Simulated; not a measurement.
**BeBH (singlet): correlated methods under varied settings at angle B1–Be2–H3 = 180.0°**

What do other methods and options give for BeBH (singlet) at this geometry, and how long do they take?

Computed with an electronic-structure code, Gaussian basis. Level: the settings change from run to run.

29 further runs of the same task are left out: 21 for a known fault of the program, 6 that didn't finish, 2 set aside as unsound or not needed.

### 1 The geometry

The geometry derives from a PBE0/def2-TZVP stationary point (not a proven minimum). One angle is set to the value named; bond lengths are kept.

3 atoms, charge 0, spin multiplicity 1.

Atoms are counted from 1 here; the program's logs count them from 0.

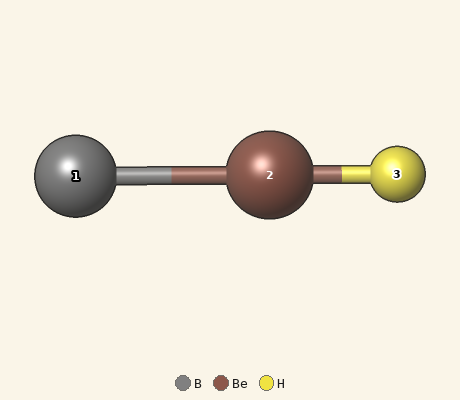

The structure; boron grey, beryllium brown, hydrogen yellow; atoms are numbered from 1 in the order of the file.

### 2 MP2 on UHF/cc-pVDZ

File in.yaml:

```yaml
crystal:
  periodic: [false, false, false]
  atoms:
    - {symbol: B, position_ang: [0.000000, 0.000000, 1.809825]}
    - {symbol: Be, position_ang: [0.000000, 0.000000, -0.232573]}
    - {symbol: H, position_ang: [0.000000, 0.000000, -1.577252]}
basis:
  gaussian: {orbitals: cc-pVDZ}
magnetization: {spin_polarized: true, initial_magnetization: 0}
correlation: {method: mp2, electrons: valence}
```

Started as:

```bash
$ dft run in.yaml --threads 1 --pin off --events-out ev --progress --plain --max-ram 2393MiB
```

The program printed:

```text
Functional definition: HF
  name "HF"
  cite "Fock, Z. Phys. 61, 126 (1930) doi:10.1007/BF01340294"
  parent pbe
  exchange = exact_x
  correlation = 0
307 factors; integrals over basis functions are off by at most 9.0e-4 eV
mean field evaluation 1: about -1079.9297 eV, gradient 7.4e0 eV
mean field evaluation 2: about -1079.9632 eV, gradient 7.4e0 eV
mean field evaluation 4: about -1080.9604 eV, gradient 6.5e-1 eV
mean field evaluation 8: about -1080.9710 eV, gradient 1.0e-3 eV
mean field evaluation 16: about -1081.5037 eV, gradient 1.9e-2 eV
mean field evaluation 32: about -1069.2716 eV, gradient 1.5e1 eV
mean field evaluation 64: about -1078.3203 eV, gradient 1.1e-1 eV
mean field evaluation 96: about -1080.9192 eV, gradient 3.8e0 eV
mean field evaluation 128: about -1081.4936 eV, gradient 7.9e-1 eV
mean field evaluation 160: about -1080.9710 eV, gradient 1.7e-5 eV
mean field -1081.50385258 eV, -39.7445335127 hartree, gradient 3.4e-6 eV, S^2 0.839393; 17 other end points of the search recorded, 0 dependent functions left out
1 core orbitals not correlated: weight in the atoms' cores, before any rotation towards them, 1.000 or more for the frozen orbitals, at most 0.000 for the correlated occupied ones
reference -1081.50385258 eV, -39.7445335127 hartree; 4, 4 occupied and 28, 28 virtual orbitals, 307 factors
second order -2.01797405 eV of doubles, -0.00000000 eV of singles
Total energy: -1083.52182663 eV, -39.8186926914 hartree
```

Run time: 0.24 s. Hardware: 1 thread of AMD EPYC 9B45, shared host.

From the report: ⟨S²⟩ of the determinant 0.839 (pure singlet: 0.00). The determinant is far from a pure spin state, so its energy mixes those of several spin states (harmless only where they are near-degenerate, as at dissociation).

### 3 HF/cc-pVDZ

in.yaml, as its differences from that of step 2:

```diff
@@ -8,3 +8,4 @@
   gaussian: {orbitals: cc-pVDZ}
-magnetization: {spin_polarized: true, initial_magnetization: 0}
-correlation: {method: mp2, electrons: valence}
+magnetization: {spin_polarized: false}
+hamiltonian: {xc: hf}
+output: {orbitals: {seedname: orbitals}}
```

Same command.

The program printed:

```text
Functional definition: HF
  name "HF"
  cite "Fock, Z. Phys. 61, 126 (1930) doi:10.1007/BF01340294"
  parent pbe
  exchange = exact_x
  correlation = 0
307 factors; integrals over basis functions are off by at most 9.0e-4 eV
mean field evaluation 1: about -1079.9297 eV, gradient 1.0e1 eV
mean field evaluation 2: about -1079.9632 eV, gradient 1.1e1 eV
mean field evaluation 4: about -1080.9604 eV, gradient 9.1e-1 eV
mean field evaluation 8: about -1080.9710 eV, gradient 1.3e-3 eV
mean field evaluation 16: about -1077.7906 eV, gradient 8.9e0 eV
mean field -1080.97101612 eV, -39.7249521338 hartree, gradient 1.1e-5 eV, S^2 0.000000; 0 other end points of the search recorded, 0 dependent functions left out
reference -1080.97101612 eV, -39.7249521338 hartree; 5, 5 occupied and 28, 28 virtual orbitals, 307 factors
Total energy: -1080.97101612 eV, -39.7249521338 hartree
```

Wall time 0.06 s (1 thread of AMD EPYC 9B45, shared host).

### 4 NEVPT4(SD)(4,2)/cc-pVDZ

in.yaml, as its differences from that of step 3:

```diff
@@ -8,4 +8,2 @@
   gaussian: {orbitals: cc-pVDZ}
-magnetization: {spin_polarized: false}
-hamiltonian: {xc: hf}
-output: {orbitals: {seedname: orbitals}}
+correlation: {method: fic_nevpt4_sd, electrons: outside_noble_gas, active_space: {window: {electrons: 4, orbitals: 2}}}
```

Same command.

The program printed, cut to the lines that bear on the results:

```text
Functional definition: HF
  name "HF"
  cite "Fock, Z. Phys. 61, 126 (1930) doi:10.1007/BF01340294"
  parent pbe
[...]
307 factors; integrals over basis functions are off by at most 9.0e-4 eV
[...]
mean field -1080.97101612 eV, -39.7249521338 hartree, gradient 5.1e-6 eV, S^2 0.000000; 5 other end points of the search recorded, 0 dependent functions left out; unrestricted orbitals would lower it
reference -1080.97101612 eV, -39.7249521338 hartree; 5, 5 occupied and 28, 28 virtual orbitals, 307 factors
state -1080.97101612 eV, -39.7249521338 hartree
state -1080.97101612 eV, -39.7249521338 hartree; corrected -1084.20069087 eV, -39.8436404917 hartree
WARN: 2 active orbitals are nearly empty or full. The corrections depend on them more than the energy does, and are more stable in an active space without them
Total energy: -1084.20069087 eV, -39.8436404917 hartree
```

It took 0.24 s on 1 thread of AMD EPYC 9B45, shared host.

From the report: 1 determinant; active occupations 2.00, 2.00. The report marks this result as in doubt.

### 5 CCSD(T)/cc-pVDZ

in.yaml, as its differences from that of step 4:

```diff
@@ -8,2 +8,4 @@
   gaussian: {orbitals: cc-pVDZ}
-correlation: {method: fic_nevpt4_sd, electrons: outside_noble_gas, active_space: {window: {electrons: 4, orbitals: 2}}}
+magnetization: {spin_polarized: true, initial_magnetization: 0}
+hamiltonian: {xc: {name: PBE0}}
+correlation: {method: ccsd_t, electrons: valence}
```

Same command.

The program printed, cut to the lines that bear on the results:

```text
Functional definition: PBE0
  name "PBE0"
  cite "Adamo & Barone, J. Chem. Phys. 110, 6158 (1999) doi:10.1063/1.478522"
  cite "Perdew, Burke & Ernzerhof, Phys. Rev. Lett. 77, 3865 (1996) doi:10.1103/PhysRevLett.77.3865"
  parent pbe
[...]
307 factors; integrals over basis functions are off by at most 9.0e-4 eV
[...]
mean field -1086.47662969 eV, -39.9272797006 hartree, gradient 3.4e-6 eV, S^2 0.763097; 6 other end points of the search recorded, 0 dependent functions left out
1 core orbitals not correlated: weight in the atoms' cores, before any rotation towards them, 1.000 or more for the frozen orbitals, at most 0.000 for the correlated occupied ones
reference -1081.35750451 eV, -39.7391553204 hartree; 4, 4 occupied and 28, 28 virtual orbitals, 307 factors
second order -2.14640355 eV of doubles, -0.08517611 eV of singles
cycle   1  -2.74827771 eV  change   -5.2e-1 eV  update   6.4e-2
[...]
cycle  21  -3.06626946 eV  change    3.5e-6 eV  update   1.7e-6
perturbative correction -0.06756017 eV, -0.0024827903 hartree
Total energy: -1084.49133414 eV, -39.8543214351 hartree
```

Run time: 0.75 s. Hardware: 1 thread of AMD EPYC 9B45, shared host.

From the report: ⟨S²⟩ of the determinant 0.763 (pure singlet: 0.00); correlation -3.1338 eV; T1 0.080; largest double amplitude 0.08. The determinant is far from a pure spin state, so its energy mixes those of several spin states (harmless only where they are near-degenerate, as at dissociation). The orbitals are Kohn-Sham ones, so correlation energy and T1 don't compare with those on Hartree-Fock orbitals.

### 6 MRCISD+Q(2,2)/cc-pVDZ

File in.yaml:

```yaml
crystal:
  periodic: [false, false, false]
  atoms:
    - {symbol: B, position_ang: [0.000000, 0.000000, 1.809825]}
    - {symbol: Be, position_ang: [0.000000, 0.000000, -0.232573]}
    - {symbol: H, position_ang: [0.000000, 0.000000, -1.577252]}
basis:
  gaussian: {orbitals: cc-pVDZ}
correlation: {method: fic_mrcisd_q, electrons: valence, active_space: {window: {electrons: 2, orbitals: 2}, states: [{multiplicity: 1, weights: [1, 0.5]}], root: 1}}
```

Same command.

The program printed, cut to the lines that bear on the results:

```text
Functional definition: HF
  name "HF"
  cite "Fock, Z. Phys. 61, 126 (1930) doi:10.1007/BF01340294"
  parent pbe
[...]
576 factors; integrals over basis functions are off by at most 2.0e-7 eV
[...]
mean field -1080.97105141 eV, -39.7249534307 hartree, gradient 2.0e-6 eV, S^2 0.000000; 5 other end points of the search recorded, 0 dependent functions left out; unrestricted orbitals would lower it
reference -1080.97105141 eV, -39.7249534307 hartree; 5, 5 occupied and 28, 28 virtual orbitals, 576 factors
state -1081.10414394 eV, -39.7298444910 hartree
state -1080.05072117 eV, -39.6911319185 hartree
contracted CI cycle   1: correlation 0.00000000 eV, 0.0000000000 hartree, residual 1.17e1 eV
contracted CI cycle   2: correlation -2.96623485 eV, -0.1090071201 hartree, residual 2.33e0 eV
contracted CI cycle   3: correlation -3.11288494 eV, -0.1143964114 hartree, residual 8.65e-1 eV
[...]
contracted CI cycle   3: correlation -3.08868547 eV, -0.1135070975 hartree, residual 7.44e-1 eV
contracted CI cycle   4: correlation -3.10728775 eV, -0.1141907185 hartree, residual 3.02e-1 eV
contracted CI cycle   5: correlation -3.11016180 eV, -0.1142963380 hartree, residual 1.25e-1 eV
contracted CI cycle   6: correlation -3.11061774 eV, -0.1143130935 hartree, residual 4.93e-2 eV
contracted CI cycle   7: correlation -3.11069048 eV, -0.1143157667 hartree, residual 1.79e-2 eV
contracted CI cycle   8: correlation -3.11070020 eV, -0.1143161239 hartree, residual 7.08e-3 eV
contracted CI cycle   9: correlation -3.11070170 eV, -0.1143161790 hartree, residual 2.58e-3 eV
contracted CI cycle  10: correlation -3.11070189 eV, -0.1143161860 hartree, residual 9.88e-4 eV
contracted CI cycle  11: correlation -3.11070192 eV, -0.1143161869 hartree, residual 3.67e-4 eV
state -1080.05072117 eV, -39.6911319185 hartree; corrected -1083.47323793 eV, -39.8169070893 hartree
Total energy: -1083.47323793 eV, -39.8169070893 hartree
```

Wall time 0.33 s (1 thread of AMD EPYC 9B45, shared host).

From the report: 2 determinants; active occupations (of the averaged states) 1.61, 0.39.

### 7 HF/cc-pVDZ

File in.yaml:

```yaml
crystal:
  periodic: [false, false, false]
  atoms:
    - {symbol: B, position_ang: [0.000000, 0.000000, 1.809825]}
    - {symbol: Be, position_ang: [0.000000, 0.000000, -0.232573]}
    - {symbol: H, position_ang: [0.000000, 0.000000, -1.577252]}
basis:
  gaussian: {orbitals: cc-pVDZ}
magnetization: {spin_polarized: false}
hamiltonian: {xc: hf}
output: {forces: true, orbitals: {seedname: orbitals}}
```

The command is unchanged.

The program printed, cut to the lines that bear on the results:

```text
Functional definition: HF
  name "HF"
  cite "Fock, Z. Phys. 61, 126 (1930) doi:10.1007/BF01340294"
  parent pbe
[...]
307 factors; integrals over basis functions are off by at most 9.0e-4 eV
[...]
mean field -1080.97101612 eV, -39.7249521338 hartree, gradient 1.1e-5 eV, S^2 0.000000; 0 other end points of the search recorded, 0 dependent functions left out
[...]
reference -1080.97101612 eV, -39.7249521338 hartree; 5, 5 occupied and 28, 28 virtual orbitals, 307 factors
Total energy: -1080.97101612 eV, -39.7249521338 hartree
Atom 0 at     0.000000     0.000000     1.809825 Å, force    -0.000000    -0.000000    -0.098262 eV/Å
Atom 1 at     0.000000     0.000000    -0.232573 Å, force     0.000000     0.000000     0.097676 eV/Å
Atom 2 at     0.000000     0.000000    -1.577252 Å, force    -0.000000     0.000000     0.000586 eV/Å
Dipole moment:     0.000000     0.000000    -0.370571 e Å
```

Wall time 0.09 s (1 thread of AMD EPYC 9B45, shared host).

### 8 CCSD(T) on RHF/cc-pVTZ-DK

in.yaml, as its differences from that of step 7:

```diff
@@ -7,5 +7,5 @@
 basis:
-  gaussian: {orbitals: cc-pVDZ}
+  gaussian: {orbitals: cc-pVTZ-DK}
 magnetization: {spin_polarized: false}
-hamiltonian: {xc: hf}
-output: {forces: true, orbitals: {seedname: orbitals}}
+hamiltonian: {pseudopotentials: {relativity: none}}
+correlation: {method: ccsd_t, electrons: outside_noble_gas}
```

Launched as before.

The program printed, cut to the lines that bear on the results:

```text
Functional definition: HF
  name "HF"
  cite "Fock, Z. Phys. 61, 126 (1930) doi:10.1007/BF01340294"
  parent pbe
[...]
428 factors; integrals over basis functions are off by at most 2.2e-3 eV
[...]
mean field -1081.11552082 eV, -39.7302625839 hartree, gradient 2.2e-6 eV, S^2 0.000000; 5 other end points of the search recorded, 0 dependent functions left out; unrestricted orbitals would lower it
[...]
determinant -1081.11552082 eV, -39.7302625839 hartree, with singles and doubles -1085.11117182 eV, -39.8771000497 hartree
determinant -1078.41352704 eV, -39.6309661437 hartree, with singles and doubles -1082.47214408 eV, -39.7801175690 hartree
2 core orbitals not correlated: weight in the atoms' cores, before any rotation towards them, 1.000 or more for the frozen orbitals, at most 0.000 for the correlated occupied ones
reference -1081.11552082 eV, -39.7302625839 hartree; 3, 3 occupied and 69, 69 virtual orbitals, 428 factors
second order -2.92088133 eV of doubles, -0.00000000 eV of singles
cycle   1  -3.83568122 eV  change   -1.9e-1 eV  update   2.7e-2
[...]
cycle  13  -3.85892427 eV  change   -5.3e-7 eV  update   4.7e-6
perturbative correction -0.10371281 eV, -0.0038113754 hartree
WARN: the results are in doubt because the basis set is contracted for relativity, which is off
Total energy: -1085.07815790 eV, -39.8758868105 hartree
In doubt: the basis set is contracted for relativity, which is off
```

It took 0.57 s on 1 thread of AMD EPYC 9B45, shared host.

From the report: correlation -3.9626 eV; T1 0.014; largest double amplitude 0.08. Mind the lines of doubt at the end of the log.

### 9 CCSD on RHF/cc-pVDZ

in.yaml, as its differences from that of step 8:

```diff
@@ -7,5 +7,4 @@
 basis:
-  gaussian: {orbitals: cc-pVTZ-DK}
+  gaussian: {orbitals: cc-pVDZ}
 magnetization: {spin_polarized: false}
-hamiltonian: {pseudopotentials: {relativity: none}}
-correlation: {method: ccsd_t, electrons: outside_noble_gas}
+correlation: {method: ccsd, electrons: valence}
```

Launched as before.

The program printed, cut to the lines that bear on the results:

```text
Functional definition: HF
  name "HF"
  cite "Fock, Z. Phys. 61, 126 (1930) doi:10.1007/BF01340294"
  parent pbe
[...]
307 factors; integrals over basis functions are off by at most 9.0e-4 eV
[...]
mean field -1080.97101612 eV, -39.7249521338 hartree, gradient 5.1e-6 eV, S^2 0.000000; 5 other end points of the search recorded, 0 dependent functions left out; unrestricted orbitals would lower it
determinant -1080.97101612 eV, -39.7249521338 hartree, with singles and doubles -1084.45231630 eV, -39.8528875559 hartree
determinant -1078.25502766 eV, -39.6251413992 hartree, with singles and doubles -1081.80517200 eV, -39.7556067973 hartree
1 core orbitals not correlated: weight in the atoms' cores, before any rotation towards them, 1.000 or more for the frozen orbitals, at most 0.000 for the correlated occupied ones
reference -1080.97101612 eV, -39.7249521338 hartree; 4, 4 occupied and 28, 28 virtual orbitals, 307 factors
second order -2.43929230 eV of doubles, -0.00000000 eV of singles
cycle   1  -3.44603331 eV  change   -7.7e-2 eV  update   1.8e-2
[...]
cycle  12  -3.45539798 eV  change    2.3e-6 eV  update   7.6e-6
Total energy: -1084.42641410 eV, -39.8519356676 hartree
```

Run time: 0.21 s. Hardware: 1 thread of AMD EPYC 9B45, shared host.

From the report: correlation -3.4554 eV; T1 0.012; largest double amplitude 0.09.

### 10 CCSD/def2-SVPD

in.yaml, as its differences from that of step 9:

```diff
@@ -7,4 +7,6 @@
 basis:
-  gaussian: {orbitals: cc-pVDZ}
+  gaussian: {orbitals: def2-SVPD}
 magnetization: {spin_polarized: false}
-correlation: {method: ccsd, electrons: valence}
+hamiltonian: {xc: {name: PBE}, pseudopotentials: {relativity: scalar}}
+correlation: {method: ccsd, electrons: all}
+accuracy: high
```

Same command.

The program printed, cut to the lines that bear on the results:

```text
Functional definition: PBE
  name "PBE"
  cite "Perdew, Burke & Ernzerhof, Phys. Rev. Lett. 77, 3865 (1996) doi:10.1103/PhysRevLett.77.3865"
  parent pbe
[...]
788 factors; integrals over basis functions are off by at most 2.9e-9 eV
[...]
mean field -1085.01615443 eV, -39.8736082251 hartree, gradient 9.4e-9 eV, S^2 0.000000; 3 other end points of the search recorded, 0 dependent functions left out; unrestricted orbitals would lower it
reference -1079.91082494 eV, -39.6859908268 hartree; 5, 5 occupied and 35, 35 virtual orbitals, 788 factors
second order -2.45147860 eV of doubles, -0.15370963 eV of singles
cycle   1  -3.16442214 eV  change   -5.6e-1 eV  update   7.4e-2
[...]
cycle  31  -3.51257357 eV  change   8.7e-10 eV  update  4.6e-10
Total energy: -1083.42339851 eV, -39.8150755246 hartree
Relativity: scalar
```

Run time: 1.2 s. Hardware: 1 thread of AMD EPYC 9B45, shared host.

From the report: correlation -3.5126 eV; T1 0.016; largest double amplitude 0.07. The orbitals are Kohn-Sham ones, so correlation energy and T1 don't compare with those on Hartree-Fock orbitals.

### 11 All runs side by side

Where basis and cores are those of an earlier RCCSDTQ/cc-pVDZ run (-1084.5075 eV), and the state is the same kind, the miss against it is given. † marks a result that the program doubts.

```tsv
level	correlated	functions	energy (eV)	from RCCSDTQ (meV)	time
MP2 on UHF/cc-pVDZ	valence	33	-1083.5218		0.24 s
HF/cc-pVDZ		33	-1080.9710	3536.4	0.06 s
NEVPT4(SD)(4,2)/cc-pVDZ †	outside noble gas	33	-1084.2007	306.8	0.24 s
CCSD(T)/cc-pVDZ (on PBE0 orbitals)	valence	33	-1084.4913		0.75 s
MRCISD+Q(2,2)/cc-pVDZ (excited root 1 of an average)	valence	33	-1083.4732		0.33 s
HF/cc-pVDZ		33	-1080.9710	3536.4	0.09 s
CCSD(T) on RHF/cc-pVTZ-DK †	outside noble gas	74	-1085.0782		0.57 s
CCSD on RHF/cc-pVDZ	valence	33	-1084.4264		0.21 s
CCSD/def2-SVPD (on PBE orbitals, relativity set)	all	40	-1083.4234		1.2 s
```

### 12 What came out

| quantity | value |
| --- | --- |
| runs | 9 |
| quickest | HF/cc-pVDZ, 0.06 s |
| slowest | CCSD/def2-SVPD (on PBE orbitals, relativity set), 1.2 s |

What this shows: Total energies in different bases, with other cores or another treatment of relativity can't be set against each other. CCSD/def2-SVPD (on PBE orbitals, relativity set) took 20 times as long as HF/cc-pVDZ; the jobs differ in more than the method. Hartree-Fock, CASSCF and CASCI lack dynamic correlation by design.
